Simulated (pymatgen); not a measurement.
# LiMgH₁₄Cl₃O₇: powder lines of still and of vibrating atoms

LiMgH₁₄Cl₃O₇ in the triclinic space group P1, with a = 6.676 Å, b = 6.690 Å, c = 6.894 Å, α = 88.2°, β = 88.2° and γ = 88.2° (computed by DFT). The lines were computed for Cu Kα radiation (1.5418 Å) by kinematic theory, once with the atoms at rest and then with B factors that average 1.04 Å², 2.09 Å² and 4.18 Å². Each pattern is scaled to its strongest line; the right panel compares each line with its height for atoms at rest, relative to the line at the lowest angle.

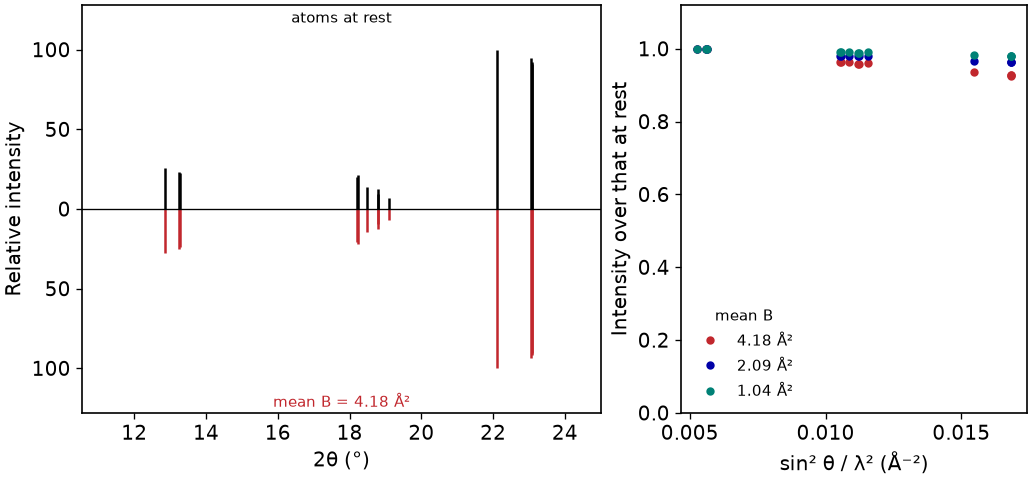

Thermal motion leaves every line where it is and weakens it by exp(−2B sin² θ/λ²), the more the higher the angle. (11̄1) at 23.08°, the line at the highest angle that all runs share, keeps 93 % of its intensity when B averages 4.18 Å², measured against (001) at 12.85°. The formula with that mean B gives 91 %. The structure is taken as given: this run doesn't tell whether it is the form that the compound takes at room conditions.

Wall times of the underlying runs (pymatgen, X-ray powder pattern, LiMgH14Cl3O7): 4 runs, 2.5 to 2.7 s each, on 1 thread of Arm Neoverse N1, shared host.
